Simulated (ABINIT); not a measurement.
# Phonon branches of Ir

Iridium (Ir, space group Fm3̄m, No. 225), a = 3.867 Å. Frequencies computed with PBE in ABINIT by linear response on a 4 × 4 × 4 mesh of wavevectors, at the computed lattice constants. The density of states is smoothed a little.

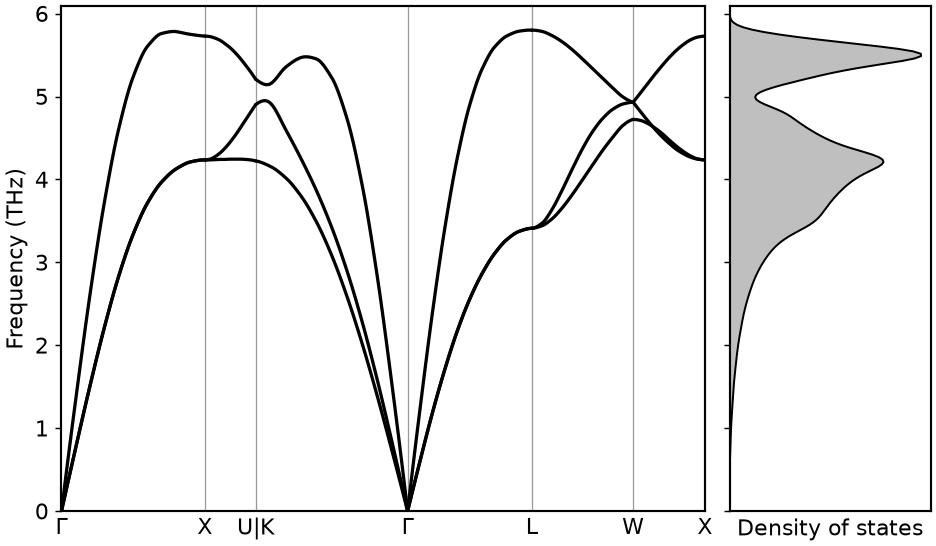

One atom in the primitive cell leaves just the three acoustic branches. On the lines shown the spectrum ends at 5.80 THz, at L. Half of the modes lie below 4.29 THz, and the density of states is highest near 5.49 THz. Along Γ–X, for example, the two lowest branches coincide: they are the transverse acoustic pair, which reaches 4.24 THz at X. With these modes the heat capacity at 300 K is 96 % of the Dulong–Petit value.

Measured cost of this study's runs, whether or not they are used above (ABINIT, PBE, Ir, 1 atom, k-mesh 12×12×12, cutoff 30 Ha), on shared hosts:

| run | q-mesh | hardware | wall time |
| --- | --- | --- | --- |
| single point | – | 8 MPI ranks of AMD EPYC 7B13 (Zen 3) | 6.2 s |
| phonons by linear response | 4×4×4 | 8 MPI ranks of AMD EPYC 7B13 (Zen 3) | 20 min |
| phonon dispersion | 4×4×4 | 1 thread of AMD EPYC 7B13 (Zen 3) | 0.74 s |

Each time is that of one step. Some steps read the files of earlier runs, which need not all be listed here.
